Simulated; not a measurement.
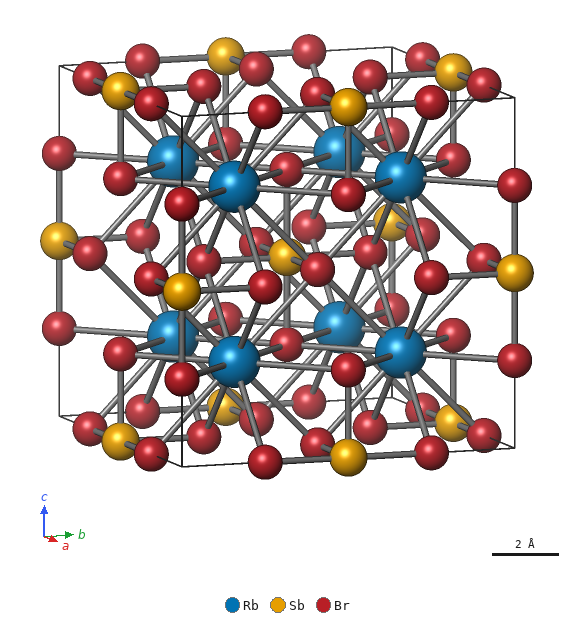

Figure 1. The structure as given in the input (ball-and-stick view of the cell 4 times as large as that of the calculation, set on its symmetry axes, seen slightly off an axis).

**Single-point calculation of Rb$_{2}$SbBr$_{6}$**

System: Rb$_{2}$SbBr$_{6}$ (Fm-3m, 9 atoms in the cell).
Method: DFT r2SCAN, scalar-relativistic, plane waves, PAW, no spin polarisation.

The structure derives from a Materials Project entry.

**The input**
```yaml
crystal:
  lattice:
    - [0.0, 5.37938539, 5.37938539]
    - [5.37938539, 0.0, 5.37938539]
    - [5.37938539, 5.37938539, 0.0]
  atoms:
    - { symbol: Rb, position: [0.75, 0.75, 0.75] }
    - { symbol: Rb, position: [0.25, 0.25, 0.25] }
    - { symbol: Sb, position: [0.5, 0.5, 0.5] }
    - { symbol: Br, position: [0.7497972, 0.7497972, 0.2502028] }
    - { symbol: Br, position: [0.2502028, 0.2502028, 0.7497972] }
    - { symbol: Br, position: [0.2502028, 0.7497972, 0.2502028] }
    - { symbol: Br, position: [0.7497972, 0.2502028, 0.7497972] }
    - { symbol: Br, position: [0.2502028, 0.7497972, 0.7497972] }
    - { symbol: Br, position: [0.7497972, 0.2502028, 0.2502028] }
basis:
  ecutwfc: 500
  fft_grid_basis: typed
kpoints:
  mp_grid: { grid: [4, 4, 4] }
hamiltonian:
  xc: r2scan
  pseudopotentials: { kind: paw }
scf:
  occupations: { method: gaussian, width: 0.05 }
output:
  forces: true
  stress: true
  eigenvalues: true
  bader: true
  write_density: true
  volumetric_format: npy
```

Launch command:
```bash
dft run input.yaml --threads 2 --pin off --max-ram 4096MiB --backend cpu --events-out ev --progress --plain --runs-dir out
```

**Log**
```
Engine: dft, aarch64-unknown-linux-gnu
Pseudopotentials: kind: paw
Pseudopotential: Rb, paw, valence charge 9, recommended cutoff 500 eV (meta_gga), Rb.paw
Pseudopotential: Sb, paw, valence charge 15, recommended cutoff 500 eV (meta_gga), Sb.paw
Pseudopotential: Br, paw, valence charge 7, recommended cutoff 500 eV (meta_gga), Br.paw
Functional definition: r2SCAN
  parameter k0 = 0.174
  parameter k1 = 0.065
  parameter a1 = 4.9479
  exchange = r2scan_x(k0 = k0, k1 = k1, a1 = a1)
  correlation = r2scan_c
Crystal: 9 atoms, lattice volume = 311.335 Å³
Basis set: ecut = 500 eV, 7823 PW (Γ), exchange–correlation on 240×240×240 points (64 copies of the dense FFT grid, shifted against one another)
Bands: 47, of which v1, the nominal top of the filled ones, is band 38 counted from 1 (37 counted from 0)
Symmetry: 48 space group operations
Space group: Fm-3m (ITA 225), of the structure as read, at distance tolerance 6.8e-5 Å
k-points: 8 of 64
Non-local potential: Rb, projectors of the file, l = 0: 3, l = 1: 2, l = 2: 2
Non-local potential: Sb, projectors of the file, l = 0: 2, l = 1: 2, l = 2: 2, l = 3: 2
Non-local potential: Br, projectors of the file, l = 0: 2, l = 1: 2, l = 2: 2
PAW form: soft (Blöchl's): semilocal exchange-correlation on the pseudo side does not see the compensation charge
PAW frozen core: Rb, regenerated for the run's functional (the file was generated under x = pbe(κ = 0.804, μ = 0.2195149727645171), c = pbe(β = 0.06672455060314922))
PAW frozen core: Sb, regenerated for the run's functional (the file was generated under x = pbe(κ = 0.804, μ = 0.2195149727645171), c = pbe(β = 0.06672455060314922))
PAW frozen core: Br, regenerated for the run's functional (the file was generated under x = pbe(κ = 0.804, μ = 0.2195149727645171), c = pbe(β = 0.06672455060314922))
PAW one-centre angular grid: Rb, 302 points (default); XC on 160 Gauss nodes
PAW one-centre angular grid: Sb, 590 points (default); XC on 160 Gauss nodes
PAW one-centre angular grid: Br, 302 points (default); XC on 160 Gauss nodes
Initial density: superposition of atomic densities (neutral atoms: chi_scale 0, normalization atom), corrected by the library's trained network
Initial wavefunctions: pseudopotential atomic-orbital guess
Functional: x = r2scan, c = r2scan; τ floored in thin density (d = 2e-4 eV/Å³)
SCF iter   1: F=—  HF=-29823.598651 eV  |F-HF|=—  |Δ(HF+E_count)|=         —  Δρ=3.62e-3  dr2=7.28e-2  dr2_τ=2.02e-2  ethr=1.77e-3  ⟨swp⟩=13.6  Hψ=2244  notcnv=0  defer=7
preconditioner: auto → LDOS  [insulator: Δε(μ)=0.145 eV  Ē_g=12.080 eV  σ=0.050 eV  W_gap=0.95  n_scr=58 (ndim 8)  ℏωp=16.4 eV  f_vac=0.028  D(μ)=2.29/eV (n_scr^D=8)  ε∞_Penn≈2.9  β→1.0]
SCF iter   2: F=—  HF=-29823.645499 eV  |F-HF|=—  |Δ(HF+E_count)|=   4.68e-2  Δρ=1.85e-3  dr2=1.41e-2  dr2_τ=3.62e-4  ethr=9.70e-5  ⟨swp⟩=3.1  Hψ=810  notcnv=0  defer=35
SCF iter   3: F=—  HF=-29823.641239 eV  |F-HF|=—  |Δ(HF+E_count)|=   4.26e-3  Δρ=1.14e-3  dr2=7.49e-3  dr2_τ=7.54e-5  ethr=1.88e-5  ⟨swp⟩=2.0  Hψ=669  notcnv=0  defer=19
automatic band count: iteration 3 solves 45 bands in place of 47: the levels show a gap, and the empty bands left out lie too high to hold charge; the band table lists the bands solved (type scf.n_extra_bands for more)
SCF iter   4: F=—  HF=-29823.639828 eV  |F-HF|=—  |Δ(HF+E_count)|=   1.41e-3  Δρ=4.31e-4  dr2=6.94e-4  dr2_τ=1.03e-5  ethr=9.99e-6  ⟨swp⟩=2.0  Hψ=458  notcnv=0  defer=19
SCF iter   5: F=—  HF=-29823.639664 eV  |F-HF|=—  |Δ(HF+E_count)|=   1.64e-4  Δρ=7.96e-5  dr2=5.00e-5  dr2_τ=9.65e-7  ethr=9.25e-7  ⟨swp⟩=2.5  Hψ=565  notcnv=0  defer=19
SCF iter   6: F=—  HF=-29823.639890 eV  |F-HF|=—  |Δ(HF+E_count)|=   2.26e-4  Δρ=2.26e-5  dr2=8.92e-7  dr2_τ=1.17e-7  ethr=6.67e-8  ⟨swp⟩=2.0  Hψ=642  notcnv=0  defer=19
SCF iter   7: F=-29823.639890 eV  HF=-29823.639890 eV  |F-HF|=8.12e-9  |Δ(HF+E_count)|=   3.46e-7  Δρ=2.10e-6  dr2=2.51e-8  dr2_τ=2.09e-9  ethr=1.33e-10  ⟨swp⟩=12.8  Hψ=1928  notcnv=0
SCF 1 converged in 7 iterations: F = -29823.639890 eV  dr2 = 2.51e-8
  greatest PAW one-centre occupation: 0.994 electrons in one spin orbital (limit 2), on the Sb atom at site 2 (counted from 0), in its partial waves of l = 2
SCF converged after 7 iterations
Free energy (F): -29823.639890 eV
Harris-Foulkes:  -29823.639890 eV  (|F-HF|=8.12e-9)
Internal energy: -29823.637007 eV  (E = F + TS)
E sigma→0 (E₀):  -29823.638449 eV
Entropy (-TS):   -0.002884 eV (-0.320 meV/atom)
Fermi energy:    3.383330 eV
--- Per-component energies (eV) ---
  E_band       = -578.277423
  E_kinetic    = 1394.126364
  E_local      = -4843.385391  (includes V_loc(G=0)·N_el)
  E_nonlocal   = 1127.259754
  E_hartree    = 1711.334286
  E_xc         = -1880.325923
  E_vxc        = -1090.903498  (∫ρ·V_xc dr)
  E_paw        = -23493.502530  (= ΣΔE_a)
  E_vpaw       = -646.392520  (= ΣTr[D̂ρ^β])
  E_aug_tail   = -0.000002  (compensation charges beyond the density's cutoff)
  E_vtau       = 58.354804  (kinetic-family band-sum trace: ∫τ·v_τ [+ j·A + Jᵃ·Aᵃ] dr)
  E_ewald      = -3838.406584
  E_core_change = -0.736980  (= ΣΔE_core)
  E_smearing   = -0.002884  (= −TS)
  E_closure    = -0.000000  (closes the sum)
  Σ components = -29823.639890   (vs F -29823.639890, Δ=0.00e0)
--- Forces (eV/Å), atoms counted from 1 ---
  atom   1  Rb     0.00000000     0.00000000    -0.00000000
  atom   2  Rb    -0.00000000    -0.00000000     0.00000000
  atom   3  Sb     0.00000000     0.00000000     0.00000000
  atom   4  Br     0.00000000    -0.00000000    -0.00211846
  atom   5  Br    -0.00000000     0.00000000     0.00211846
  atom   6  Br    -0.00000000     0.00211846     0.00000000
  atom   7  Br     0.00000000    -0.00211846     0.00000000
  atom   8  Br    -0.00211846    -0.00000000     0.00000000
  atom   9  Br     0.00211846     0.00000000     0.00000000
  max |Σ_I F_I| component: 2.23e-17 eV/Å
--- Stress (GPa, compression-positive) ---
        0.050716       0.000000      -0.000000
       -0.000000       0.050716       0.000000
       -0.000000      -0.000000       0.050716
  P = ⅓ Tr σ = 0.0507 GPa (0.507 kbar)
--- Band table (eV; the first three rows and the last of 8) ---
  k-point 0: bands = ["-27.2918", "-27.2918", "-27.2705", "-27.2705", "-27.2705", "-23.6791", "-23.6772", "-12.3231", "-11.5450", "-11.5450", "-11.5450", "-11.2321", "-11.2321", "-7.2360", "-7.2360", "-7.2360", "-7.2074", "-7.2074", "-7.2074", "-6.1288", "-1.4060", "-1.4060", "-1.4060", "0.1307", "0.1307", "0.1307", "1.3608", "1.3608", "1.3911", "1.3911", "1.3911", "1.6233", "1.6233", "1.6233", "2.1560", "2.1560", "2.1560", "2.2814", "6.7111", "6.7111", "6.7111", "7.4506", "8.6728", "8.7921", "8.7921"]
  k-point 1: bands = ["-27.2918", "-27.2918", "-27.2705", "-27.2705", "-27.2705", "-23.6788", "-23.6774", "-12.2730", "-11.6261", "-11.5156", "-11.5156", "-11.2686", "-11.2686", "-7.2264", "-7.2264", "-7.2127", "-7.2057", "-7.2057", "-7.1956", "-6.0372", "-1.5641", "-1.2311", "-1.2311", "0.1463", "0.2472", "0.2472", "1.0471", "1.0471", "1.0736", "1.1939", "1.1939", "1.4884", "1.6626", "1.6626", "1.9772", "1.9772", "2.0322", "2.8502", "6.4792", "7.1525", "7.1525", "8.0158", "9.0575", "9.1750", "9.1750"]
  k-point 2: bands = ["-27.2918", "-27.2918", "-27.2705", "-27.2705", "-27.2705", "-23.6781", "-23.6781", "-12.2080", "-11.7215", "-11.4738", "-11.4738", "-11.3175", "-11.3175", "-7.2109", "-7.2109", "-7.2100", "-7.2100", "-7.1891", "-7.1846", "-5.9417", "-1.7153", "-0.9996", "-0.9996", "0.2397", "0.4044", "0.4044", "0.6261", "0.7897", "0.7897", "0.8390", "0.8390", "1.6952", "1.7157", "1.7157", "1.7993", "1.8252", "1.8252", "3.2820", "6.2027", "7.5883", "7.5883", "8.9634", "9.0663", "9.8240", "9.8240"]
  k-point 7: bands = ["-27.2918", "-27.2918", "-27.2705", "-27.2705", "-27.2705", "-23.6781", "-23.6781", "-12.1721", "-11.6303", "-11.5594", "-11.5594", "-11.3359", "-11.2847", "-7.2008", "-7.2008", "-7.1975", "-7.1948", "-7.1944", "-7.1901", "-5.8768", "-1.3222", "-1.1839", "-1.1839", "0.1894", "0.1894", "0.5046", "0.6693", "0.8877", "0.9762", "0.9762", "1.1938", "1.2595", "1.2595", "1.3987", "1.4697", "1.8104", "1.8104", "3.5855", "7.1116", "7.3346", "7.3346", "9.8995", "9.8995", "9.9925", "10.1537"]
--- Bader charges: 9 sites ---
  site symbol  charge [e]  shift [e]
     0     Rb      0.8829     0.0000
     1     Rb      0.8829     0.0000
     2     Sb      1.5696     0.0014
     3     Br     -0.5559     0.0002
     4     Br     -0.5559     0.0002
     5     Br     -0.5559     0.0002
     6     Br     -0.5559     0.0002
     7     Br     -0.5559     0.0002
     8     Br     -0.5559     0.0002
  estimated error of the sums over rays = 7.2e-5 e
```

**Key numbers**

```csv
quantity,value
outcome,converged
space group (tolerance 0.01 Å),Fm-3m (225)
electrons treated,75
free energy,−29823.6399 eV
Fermi energy,3.383 eV
gap on the k-point mesh,none (metallic)
pressure,0.05 GPa
largest force (length of the vector),0.002 eV/Å
hardware,"2 threads of Arm Neoverse V2, 112 GiB of memory available, shared host"
wall time,31 s (CPU time 60 s)
peak memory,1.5 GiB
```

**Remarks**

The cell holds an odd number of electrons but the run has no spin polarisation, so it comes out as a metal.
